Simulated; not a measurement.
# Which phonons couple to the electrons of K

K in the cubic space group Im3̄m, with a = 5.292 Å. Computed with PBE: phonons by linear response on 4 × 4 × 4 wavevectors.

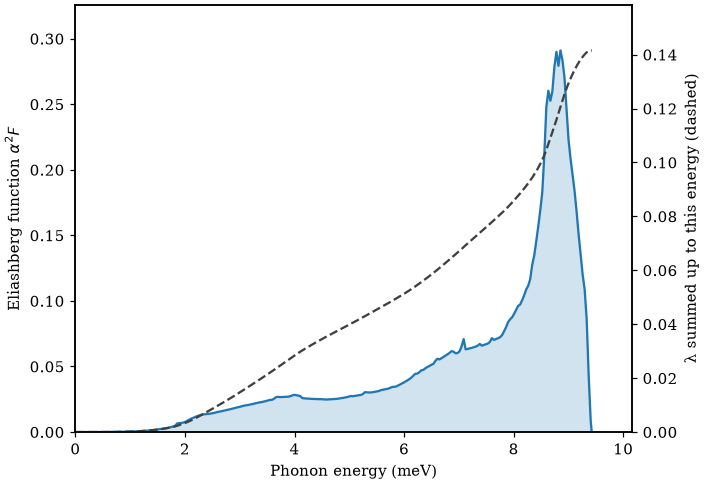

α²F counts the phonons at each energy, weighted by how strongly they scatter electrons at the Fermi level; λ is twice the integral of α²F(ω)/ω. The dashed line ends at λ = 0.14. Half of it comes from phonons under 7.2 meV, although α²F peaks at 8.9 meV: each phonon counts with one over its energy. The logarithmic mean of the phonon energies, weighted by the coupling, is 6.0 meV.

Cost of the run (DFPT phonons and electron-phonon coupling, PBE, K, 1 atom, k-mesh 8×8×8, cutoff 898 eV, q-mesh 4×4×4): 4 min of wall time on 4 threads of Intel Xeon at 2.70GHz, shared host.
